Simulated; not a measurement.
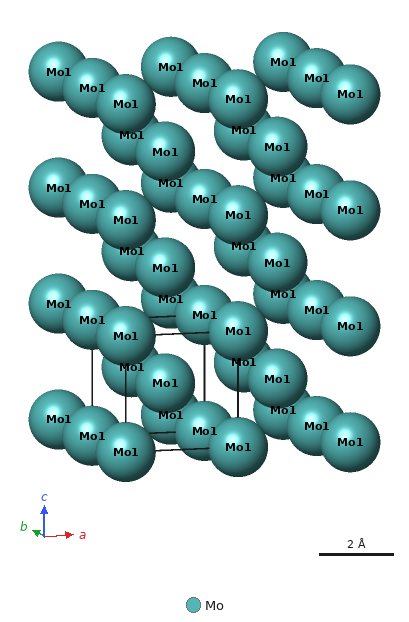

**Figure 1.** The structure as given in the input (spheres-only view of the cell 2 times as large as that of the calculation, set on its symmetry axes, repeated 2 × 2 × 3, seen slightly off an axis; atoms are numbered from 1 in the order of the input).

Geometry relaxation, with input and output: Mo

The run: geometry relaxation of Mo (Im-3m, 1 atom in the cell). Method and program: DFT, PBE, plane waves, PAW, Ueff = 4 eV on Mo d, no spin polarisation.

The structure derives from a Materials Project entry. Figures and captions count atoms from 1; the log counts them from 0 in places.

Input file:
```yaml
crystal:
  lattice:
    - [-1.58380897, 1.58380897, 1.58380897]
    - [1.58380897, -1.58380897, 1.58380897]
    - [1.58380897, 1.58380897, -1.58380897]
  atoms:
    - { symbol: Mo, position: [0.0, 0.0, 0.0] }
basis:
  ecutwfc: 420
kpoints:
  mp_grid: { grid: [18, 18, 18] }
hamiltonian:
  xc: pbe
  hubbard: { sites: [{ species: Mo, l: d, u_eff: 4.0 }], double_counting: fll }
scf:
  occupations: { method: gaussian, width: 0.1 }
  mixing: { preconditioner: local_kerker }
output:
  forces: true
  eigenvalues: true
  stress: true
relax:
  adjacent_minimum: "off"
  f_tol: 0.005
  max_steps: 80
  cell: { stress_tol: 0.05 }
```

Run as:
```bash
dft run input.yaml --threads 8 --pin off --max-ram 20480MiB --backend cpu --events-out ev --progress --plain --runs-dir out
```

The program's output:
```
Mo: projections on atomic orbitals take those of the free atom [Ar 3d10] 4s2 4p6 4d5 5s1, of charge +0.00 (hamiltonian.pseudopotentials.projection_atoms); the dataset's partial waves leave at most 6.0e-6 of an orbital's norm unspanned inside its sphere
Engine: dft, x86_64-unknown-linux-gnu
Pseudopotentials: kind: paw
Pseudopotential: Mo, paw, valence charge 14, recommended cutoff 420 eV (normal), Mo.paw
Functional definition: PBE
  parameter kappa = 0.804
  parameter beta = 0.06672455060314922
  exchange = pbe_x(kappa = kappa, mu = beta*pi^2/3)
  correlation = pbe_c(beta = beta)
Crystal: 1 atoms, lattice volume = 15.892 Å³
Basis set: ecut = 420 eV, 321 PW (Γ), exchange–correlation on 40×40×40 points (8 copies of the dense FFT grid, shifted against one another)
Bands: 11, of which v1, the nominal top of the filled ones, is band 7 counted from 1 (6 counted from 0)
Symmetry: 48 space group operations
Space group: Im-3m (ITA 229), of the structure as read, at distance tolerance 2.5e-5 Å
k-points: 195 of 5832
Non-local potential: Mo, projectors of the file, l = 0: 3, l = 1: 2, l = 2: 2, l = 3: 1
PAW form: soft (Blöchl's): semilocal exchange-correlation on the pseudo side does not see the compensation charge
PAW one-centre angular grid: Mo, 590 points (default); XC on 64 Gauss nodes
Initial density: superposition of atomic densities (chi_scale 0.1, normalization cell)
Initial wavefunctions: pseudopotential atomic-orbital guess
Functional: x = pbe(κ = 0.804, μ = 0.2195149727645171), c = pbe(β = 0.06672455060314922)
SCF iter   1: F=—  HF=-4951.656803 eV  |F-HF|=—  |Δ(HF+E_count)|=         —  Δρ=1.07e-1  dr2=1.83e0  ethr=3.10e-3  ⟨swp⟩=5.0  Hψ=11994  notcnv=0
SCF iter   2: F=—  HF=-4951.218910 eV  |F-HF|=—  |Δ(HF+E_count)|=   4.38e-1  Δρ=5.55e-2  dr2=4.26e-1  ethr=3.10e-3  ⟨swp⟩=2.8  Hψ=5501  notcnv=0  defer=16
SCF iter   3: F=—  HF=-4951.156639 eV  |F-HF|=—  |Δ(HF+E_count)|=   6.23e-2  Δρ=1.11e-2  dr2=6.07e-3  ethr=3.04e-3  ⟨swp⟩=2.4  Hψ=3728  notcnv=0  defer=16
SCF iter   4: F=—  HF=-4951.166001 eV  |F-HF|=—  |Δ(HF+E_count)|=   9.36e-3  Δρ=2.60e-3  dr2=4.20e-4  ethr=4.34e-5  ⟨swp⟩=1.5  Hψ=3729  notcnv=0  defer=16
SCF iter   5: F=—  HF=-4951.166599 eV  |F-HF|=—  |Δ(HF+E_count)|=   5.98e-4  Δρ=4.50e-4  dr2=2.84e-5  ethr=3.00e-6  ⟨swp⟩=2.0  Hψ=3299  notcnv=0  defer=16
SCF iter   6: F=—  HF=-4951.166591 eV  |F-HF|=—  |Δ(HF+E_count)|=   7.75e-6  Δρ=2.83e-5  dr2=2.89e-8  ethr=7.14e-10  ⟨swp⟩=4.6  Hψ=11708  notcnv=0
SCF iter   7: F=-4951.166591 eV  HF=-4951.166591 eV  |F-HF|=1.32e-10  |Δ(HF+E_count)|=   1.03e-7  Δρ=5.13e-6  dr2=2.04e-9  ethr=2.06e-10  ⟨swp⟩=1.9  Hψ=6717  notcnv=0
SCF 1 converged in 7 iterations: F = -4951.166591 eV  dr2 = 2.04e-9
  greatest PAW one-centre occupation: 0.998 electrons in one spin orbital (limit 2), on the Mo atom at site 0 (counted from 0), in its partial waves of l = 0
relax step   1: F+E_penalty+E_count = -4951.16659124 eV  Δ(F+E_penalty+E_count) = +0.000e0 eV  max|allowed force component| = 0.000e0 eV/Å  Δτ_max = 0.0000 Å  P = +1.426 GPa  Ω = 15.892 Å³  (7 SCF iters, dr2 threshold 1.00e-7 eV, accepted)
Crystal: 1 atoms, lattice volume = 16.163 Å³
Initial density: handed on by an earlier stage of this run
Initial wavefunctions: those handed on with the density
iter 1 solved again at ethr=5.01e-7 eV; its pass at ethr=3.10e-3 eV (dr2=7.02e-5 eV) is discarded
SCF iter   1: F=—  HF=-4951.165336 eV  |F-HF|=—  |Δ(HF+E_count)|=         —  Δρ=1.04e-3  dr2=6.00e-5  ethr=5.01e-7  ⟨swp⟩=2.3  Hψ=15688  notcnv=0
SCF iter   2: F=—  HF=-4951.165444 eV  |F-HF|=—  |Δ(HF+E_count)|=   1.08e-4  Δρ=6.55e-4  dr2=2.32e-5  ethr=4.29e-7  ⟨swp⟩=1.0  Hψ=2145  notcnv=0
SCF iter   3: F=—  HF=-4951.165521 eV  |F-HF|=—  |Δ(HF+E_count)|=   7.75e-5  Δρ=1.80e-4  dr2=1.97e-6  ethr=1.66e-7  ⟨swp⟩=1.6  Hψ=2813  notcnv=0
SCF iter   4: F=—  HF=-4951.165523 eV  |F-HF|=—  |Δ(HF+E_count)|=   1.53e-6  Δρ=3.27e-5  dr2=1.03e-7  ethr=1.41e-8  ⟨swp⟩=2.5  Hψ=3135  notcnv=0
SCF iter   5: F=-4951.165523 eV  HF=-4951.165523 eV  |F-HF|=1.81e-9  |Δ(HF+E_count)|=   5.99e-9  Δρ=7.40e-6  dr2=6.79e-9  ethr=7.14e-10  ⟨swp⟩=3.4  Hψ=5802  notcnv=0
SCF 2 converged in 5 iterations: F = -4951.165523 eV  dr2 = 6.79e-9
relax step   2: F+E_penalty+E_count = -4951.16552288 eV  Δ(F+E_penalty+E_count) = +1.068e-3 eV  max|allowed force component| = 0.000e0 eV/Å  Δτ_max = 0.0000 Å  P = -2.536 GPa  Ω = 16.163 Å³  energy of the carried Pulay correction = -8.019e-5 eV  (5 SCF iters, dr2 threshold 1.00e-7 eV, rejected (line search))
Crystal: 1 atoms, lattice volume = 15.988 Å³
iter 1 solved again at ethr=2.13e-7 eV; its pass at ethr=3.10e-3 eV (dr2=2.99e-5 eV) is discarded
SCF iter   1: F=—  HF=-4951.166910 eV  |F-HF|=—  |Δ(HF+E_count)|=         —  Δρ=6.75e-4  dr2=2.50e-5  ethr=2.13e-7  ⟨swp⟩=2.2  Hψ=15233  notcnv=0
SCF iter   2: F=—  HF=-4951.166954 eV  |F-HF|=—  |Δ(HF+E_count)|=   4.38e-5  Δρ=4.21e-4  dr2=9.51e-6  ethr=1.79e-7  ⟨swp⟩=1.0  Hψ=2145  notcnv=0
SCF iter   3: F=—  HF=-4951.166985 eV  |F-HF|=—  |Δ(HF+E_count)|=   3.13e-5  Δρ=1.17e-4  dr2=8.09e-7  ethr=6.79e-8  ⟨swp⟩=1.7  Hψ=2814  notcnv=0
SCF iter   4: F=—  HF=-4951.166984 eV  |F-HF|=—  |Δ(HF+E_count)|=   9.22e-7  Δρ=2.19e-5  dr2=4.38e-8  ethr=5.78e-9  ⟨swp⟩=2.4  Hψ=3004  notcnv=0
SCF iter   5: F=—  HF=-4951.166984 eV  |F-HF|=—  |Δ(HF+E_count)|=   3.64e-9  Δρ=4.59e-6  dr2=2.65e-9  ethr=3.13e-10  ⟨swp⟩=2.1  Hψ=3271  notcnv=0
SCF iter   6: F=-4951.166984 eV  HF=-4951.166984 eV  |F-HF|=2.73e-12  |Δ(HF+E_count)|=  5.91e-11  Δρ=2.38e-7  dr2=3.20e-12  ethr=1.00e-12  ⟨swp⟩=4.1  Hψ=10183  notcnv=0
SCF 3 converged in 6 iterations: F = -4951.166984 eV  dr2 = 3.20e-12
relax step   3: F+E_penalty+E_count = -4951.16698434 eV  Δ(F+E_penalty+E_count) = -3.931e-4 eV  max|allowed force component| = 0.000e0 eV/Å  Δτ_max = 0.0000 Å  P = -0.022 GPa  Ω = 15.988 Å³  energy of the carried Pulay correction = -2.870e-5 eV  (6 SCF iters, accepted)
Initial wavefunctions: pseudopotential atomic-orbital guess (no wavefunctions were taken with the density)
iter 1 solved again at ethr=2.82e-8 eV; its pass at ethr=3.10e-3 eV (dr2=3.95e-6 eV) is discarded
SCF iter   1: F=—  HF=-4951.167016 eV  |F-HF|=—  |Δ(HF+E_count)|=         —  Δρ=1.58e-5  dr2=5.78e-9  ethr=2.82e-8  ⟨swp⟩=3.2  Hψ=18833  notcnv=0
SCF iter   2: F=—  HF=-4951.167016 eV  |F-HF|=—  |Δ(HF+E_count)|=   4.02e-7  Δρ=8.20e-6  dr2=1.44e-9  ethr=4.13e-11  ⟨swp⟩=2.0  Hψ=3231  notcnv=0
SCF iter   3: F=-4951.167016 eV  HF=-4951.167016 eV  |F-HF|=7.28e-12  |Δ(HF+E_count)|=  8.70e-10  Δρ=5.28e-7  dr2=7.70e-12  ethr=1.00e-12  ⟨swp⟩=4.1  Hψ=10111  notcnv=0
SCF 4 converged in 3 iterations: F = -4951.167016 eV  dr2 = 7.70e-12
relax step   4: F+E_penalty+E_count = -4951.16701584 eV  Δ(F+E_penalty+E_count) = -3.149e-5 eV  max|allowed force component| = 0.000e0 eV/Å  Δτ_max = 0.0000 Å  P = -0.023 GPa  Ω = 15.988 Å³  stress off target by 2.28e-2 GPa  SCF on the basis re-selected at this cell (its energy is not comparable with the rows above)  (3 SCF iters)
```

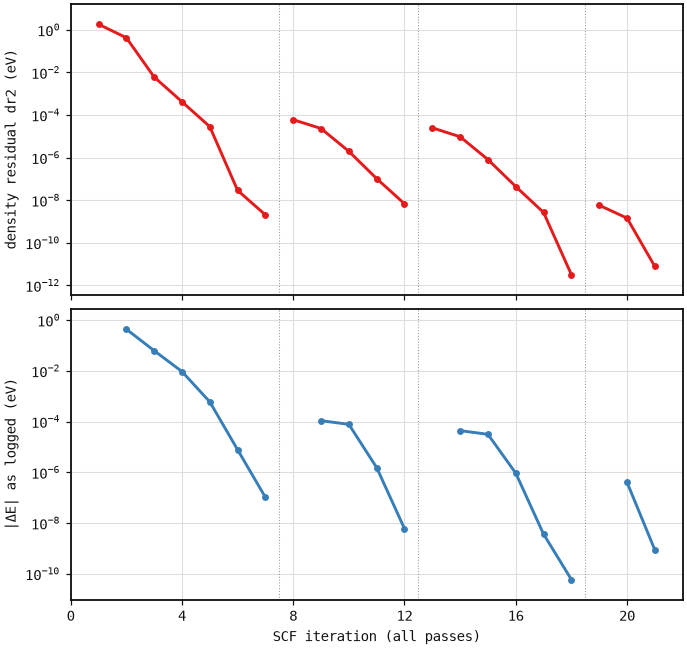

**Figure 2.** Convergence of the self-consistent field: density residual dr2 and size of the energy change against the SCF iteration. The dotted lines part the SCF passes of the relaxation: geometry steps, rejected trials and re-solves on a re-selected basis. The passes take 7, 5, 6 and 3 iterations.

```
basis re-selected at this cell: Δ(F+E_penalty+E_count) = -3.149e-5 eV, ΔP = -0.001 GPa vs the last step (what re-selecting the basis moved, of the pressure what is left beyond the Pulay correction that the steps carried, after the strain that the cell walked since its last selection, with what the two solves' SCF thresholds leave and, on support functions, any second-order correction that the steps lacked; it is no measure of the basis error at this ecutwfc). This SCF's stress stands 2.28e-2 GPa from its target on what of the cell is left free (relax.cell.stress_tol is 5.00e-2 GPa) and its largest allowed force component is 0.00e0 eV/Å (relax.f_tol is 5.00e-3 eV/Å): within both
SCF converged after 3 iterations
Free energy (F): -4951.167016 eV
Harris-Foulkes:  -4951.167016 eV  (|F-HF|=7.28e-12)
Internal energy: -4951.163387 eV  (E = F + TS)
E sigma→0 (E₀):  -4951.165201 eV
Entropy (-TS):   -0.003629 eV (-3.629 meV/atom)
Fermi energy:    20.412699 eV
--- Per-component energies (eV) ---
  E_band       = -62.520201
  E_kinetic    = 440.414995
  E_local      = -800.815758  (includes V_loc(G=0)·N_el)
  E_nonlocal   = 142.585728
  E_hartree    = 264.456339
  E_xc         = -183.379912
  E_vxc        = -228.852026  (∫ρ·V_xc dr)
  E_hubbard    = 4.755552  (on-site DFT+U / exact-exchange correction)
  E_vhub       = -0.938925  (the Hubbard potential's part of the band-sum identity)
  E_paw        = -3201.188583  (= ΣΔE_a)
  E_vpaw       = -143.826966  (= ΣTr[D̂ρ^β])
  E_aug_tail   = 0.000043  (compensation charges beyond the density's cutoff)
  E_ewald      = -1617.991791
  E_smearing   = -0.003629  (= −TS)
  E_closure    = 0.000000  (closes the sum)
  Σ components = -4951.167016   (vs F -4951.167016, Δ=0.00e0)
--- Forces (eV/Å), atoms counted from 1 ---
  atom   1  Mo     0.00000000    -0.00000000     0.00000000
  max |Σ_I F_I| component: 1.25e-30 eV/Å
--- Stress (GPa, compression-positive) ---
       -0.022831       0.000000       0.000000
        0.000000      -0.022831       0.000000
       -0.000000      -0.000000      -0.022831
  P = ⅓ Tr σ = -0.0228 GPa (-0.228 kbar)
--- Band table (eV; the first three rows and the last of 195) ---
  k-point 0: bands = ["-40.6713", "-13.9829", "-13.9829", "-13.9829", "13.4054", "18.8312", "18.8312", "18.8312", "22.6437", "22.6437", "35.2159"]
  k-point 1: bands = ["-40.6641", "-14.0252", "-13.9961", "-13.9832", "13.5389", "18.7563", "18.8205", "18.9560", "22.5312", "22.6456", "35.3146"]
  k-point 2: bands = ["-40.6437", "-14.1457", "-14.0338", "-13.9840", "13.9191", "18.5479", "18.7830", "19.3252", "22.2717", "22.6562", "35.5491"]
  k-point 194: bands = ["-40.2588", "-14.8854", "-14.8854", "-14.8854", "15.7461", "15.7461", "24.0092", "24.0092", "24.0092", "29.4435", "29.4435"]
Occupation matrices written to [file]
--- Relaxed structure (3 steps of the walk, 2 accepted, 1 SCFs on fresh bases) ---
  F+E_penalty+E_count = -4951.16701584 eV   max|allowed force component| = 0.000e0 eV/Å   (the final SCF, on the basis selected at the relaxed cell)
  cell:  # Å, volume = 15.9884 Å³
    - [-1.5870166443961333, 1.5870166443961333, 1.5870166443961333]
    - [1.5870166443961333, -1.5870166443961333, 1.5870166443961333]
    - [1.5870166443961333, 1.5870166443961333, -1.5870166443961333]
  atoms:
    - { symbol: Mo, position: [0.0, 0.0, 0.0] }
```

Trajectory as extended XYZ (Å, eV, eV/Å), 4 frames, from step=1 to step=4:
```
1
Lattice="-1.5838 1.5838 1.5838 1.5838 -1.5838 1.5838 1.5838 1.5838 -1.5838" Properties=species:S:1:pos:R:3:forces:R:3 step=1 energy=-4951.16659 pressure_GPa=1.43
Mo    0.0000    0.0000    0.0000    0.0000   0.0000   0.0000
1
Lattice="-1.5928 1.5928 1.5928 1.5928 -1.5928 1.5928 1.5928 1.5928 -1.5928" Properties=species:S:1:pos:R:3:forces:R:3 step=2 energy=-4951.16552 pressure_GPa=-2.54 accepted=F
Mo    0.0000    0.0000    0.0000    0.0000   0.0000   0.0000
1
Lattice="-1.5870 1.5870 1.5870 1.5870 -1.5870 1.5870 1.5870 1.5870 -1.5870" Properties=species:S:1:pos:R:3:forces:R:3 step=3 energy=-4951.16698 pressure_GPa=-0.02
Mo    0.0000    0.0000    0.0000    0.0000   0.0000   0.0000
1
Lattice="-1.5870 1.5870 1.5870 1.5870 -1.5870 1.5870 1.5870 1.5870 -1.5870" Properties=species:S:1:pos:R:3:forces:R:3 step=4 energy=-4951.16702 pressure_GPa=-0.02
Mo    0.0000    0.0000    0.0000    0.0000   0.0000   0.0000
```

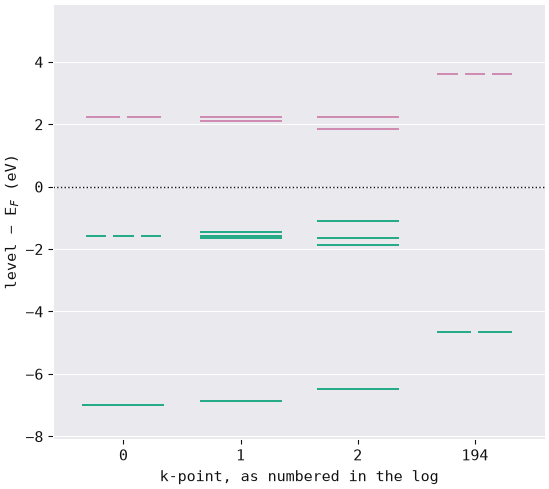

**Figure 3.** Kohn–Sham levels near the Fermi level (dotted) at the few k-points that the log prints; levels within 0.02 eV of each other stand side by side. The system is metallic on the full mesh.

Key numbers:

```json
{"quantity": "outcome", "value": "converged"}
{"quantity": "space group (tolerance 0.01 Å)", "value": "Im-3m (229)"}
{"quantity": "electrons treated", "value": "14"}
{"quantity": "free energy", "value": "−4951.1670 eV"}
{"quantity": "Fermi energy", "value": "20.413 eV"}
{"quantity": "gap on the k-point mesh", "value": "none (metallic)"}
{"quantity": "pressure", "value": "−0.02 GPa"}
{"quantity": "final volume", "value": "15.99 Å³"}
{"quantity": "largest force (length of the vector) at the end", "value": "under 0.001 eV/Å"}
{"quantity": "final cell", "value": "a = 2.749 Å, b = 2.749 Å, c = 2.749 Å, α = 109.47°, β = 109.47°, γ = 109.47°"}
{"quantity": "hardware", "value": "8 threads of Intel Xeon @ 2.50GHz (Skylake/Cascade Lake), 32 GiB of memory available, shared host"}
{"quantity": "wall time", "value": "3.4 s (CPU time 20 s)"}
{"quantity": "peak memory", "value": "0.4 GiB"}
```

Notes:

Settings chosen away from the usual ones: hamiltonian.hubbard set to {"sites": [{"species": "Mo", "l": "d", "u_eff": 4.0}], "double_counting": "fll"}; scf.mixing.preconditioner set to local_kerker.
